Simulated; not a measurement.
# Si2H6 (singlet): inputs that go wrong at distance Si1–H5 along a hydrogen transfer = 1.381 Å

2 inputs are run for Si2H6 (singlet) as typed; the log has to tell whether the result can be used and what must change.

Program: an electronic-structure code, Gaussian basis. Level of theory: the settings change from run to run. These are calculated values, not measurements.

7 further runs of the same task are left out: 1 for a known fault of the program, 5 that didn't finish, 1 set aside as unsound or not needed.

**1. The system**

The geometry derives from fragments relaxed apart (PBE0/def2-TZVP) and kept rigid, so it is no stationary point. A hydrogen atom is moved between rigid fragments.

8 atoms, charge 0, spin multiplicity 1.

Atoms are counted from 1 here; the program's logs count them from 0.

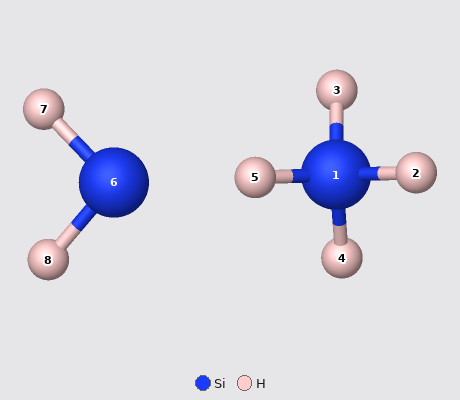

The structure; silicon blue, hydrogen pink; atoms are numbered from 1 in the order of the file.

Geometry (Å):

```xyz
8

Si   -1.8561    0.0283    0.0000
H    -2.3510    1.4280    0.0000
H    -2.3510   -0.6715    1.2122
H    -2.3510   -0.6715   -1.2122
H    -0.4751    0.0283    0.0000
Si    1.9429    0.0283    0.0000
H     2.5551   -0.8460    1.0900
H     2.5551   -0.8460   -1.0900
```

**2. Try 1**

Contents of in.yaml:

```yaml
crystal:
  periodic: [false, false, false]
  atoms:
    - {symbol: Si, position_ang: [-1.856112, 0.028327, 0.000001]}
    - {symbol: H, position_ang: [-2.350984, 1.428035, 0.000001]}
    - {symbol: H, position_ang: [-2.350983, -0.671527, 1.212184]}
    - {symbol: H, position_ang: [-2.350984, -0.671527, -1.212182]}
    - {symbol: H, position_ang: [-0.475112, 0.028327, 0.000000]}
    - {symbol: Si, position_ang: [1.942888, 0.028327, -0.000001]}
    - {symbol: H, position_ang: [2.555068, -0.845957, 1.090012]}
    - {symbol: H, position_ang: [2.555068, -0.845957, -1.090013]}
basis:
  gaussian: {orbitals: 6-31G}
correlation: {method: sc_nevpt2, electrons: valence, active_space: {window: {electrons: 6, orbitals: 2}}}
```

Launch:

```sh
$ dft run in.yaml --threads 1 --pin off --events-out ev --progress --plain --max-ram 2393MiB
```

What it wrote:

```text
Functional definition: HF
  name "HF"
  cite "Fock, Z. Phys. 61, 126 (1930) doi:10.1007/BF01340294"
  parent pbe
  exchange = exact_x
  correlation = 0
472 factors; integrals over basis functions are off by at most 1.8e-4 eV
mean field evaluation 1: about -15812.7635 eV, gradient 9.6e0 eV
mean field evaluation 2: about -15812.7675 eV, gradient 9.6e0 eV
mean field evaluation 4: about -15813.3647 eV, gradient 3.8e-1 eV
mean field evaluation 8: about -15813.3663 eV, gradient 1.6e-6 eV
mean field -15813.36628737 eV, -581.1304923761 hartree, gradient 2.2e-6 eV, S^2 0.000000; 0 other end points of the search recorded, 0 dependent functions left out; unrestricted orbitals would lower it
reference -15813.36628737 eV, -581.1304923761 hartree; 17, 17 occupied and 21, 21 virtual orbitals, 472 factors
Error: 6 electrons in 2 orbitals form no window around the highest filled level of the reference
```

Run time: 0.27 s. Hardware: 1 thread of Arm Neoverse V1, shared host.

What is wrong: The run stopped with an error. The active window can't be built from these electrons and orbitals. Fix: choose counts that fit the spin, the electrons and the basis.

**3. Try 2**

Contents of in.yaml:

```yaml
crystal:
  periodic: [false, false, false]
  atoms:
    - {symbol: Si, position_ang: [-1.856112, 0.028327, 0.000001]}
    - {symbol: H, position_ang: [-2.350984, 1.428035, 0.000001]}
    - {symbol: H, position_ang: [-2.350983, -0.671527, 1.212184]}
    - {symbol: H, position_ang: [-2.350984, -0.671527, -1.212182]}
    - {symbol: H, position_ang: [-0.475112, 0.028327, 0.000000]}
    - {symbol: Si, position_ang: [1.942888, 0.028327, -0.000001]}
    - {symbol: H, position_ang: [2.555068, -0.845957, 1.090012]}
    - {symbol: H, position_ang: [2.555068, -0.845957, -1.090013]}
basis:
  gaussian: {orbitals: cc-pVDZ}
correlation: {active_space: {window: {electrons: 0, orbitals: 1}}}
```

Same command.

What it wrote:

```text
Functional definition: HF
  name "HF"
  cite "Fock, Z. Phys. 61, 126 (1930) doi:10.1007/BF01340294"
  parent pbe
  exchange = exact_x
  correlation = 0
624 factors; integrals over basis functions are off by at most 1.3e-3 eV
mean field evaluation 1: about -15815.5783 eV, gradient 1.2e1 eV
mean field evaluation 2: about -15815.5810 eV, gradient 1.2e1 eV
mean field evaluation 4: about -15816.5367 eV, gradient 5.3e-1 eV
mean field evaluation 8: about -15816.5387 eV, gradient 4.5e-4 eV
mean field -15816.53866528 eV, -581.2470751141 hartree, gradient 8.6e-7 eV, S^2 0.000000; 0 other end points of the search recorded, 0 dependent functions left out
reference -15816.53866528 eV, -581.2470751141 hartree; 17, 17 occupied and 49, 49 virtual orbitals, 624 factors
state -15816.53866528 eV, -581.2470751141 hartree
WARN: a failure stopped the search among other active orbitals (see `irrep_search_failure`), so a lower minimum may lie there
Total energy: -15816.53866528 eV, -581.2470751141 hartree
```

It took 0.9 s on 1 thread of Arm Neoverse V1, shared host.

The program accepted this input and the run converged. From the report: 1 determinant; active occupations 0.00. With so small a space the active step adds no correlation: the energy is the mean field's. The report marks this result as in doubt.

**4. How the runs ended**

| try | level | ended | cause | time |
| --- | --- | --- | --- | --- |
| 1 | NEVPT2(6,2)/6-31G | stopped by an error | the active window can't be built from these electrons and orbitals | 0.27 s |
| 2 | CASSCF(0,1)/cc-pVDZ | converged |  | 0.9 s |

1 stopped by an error, 1 converged.
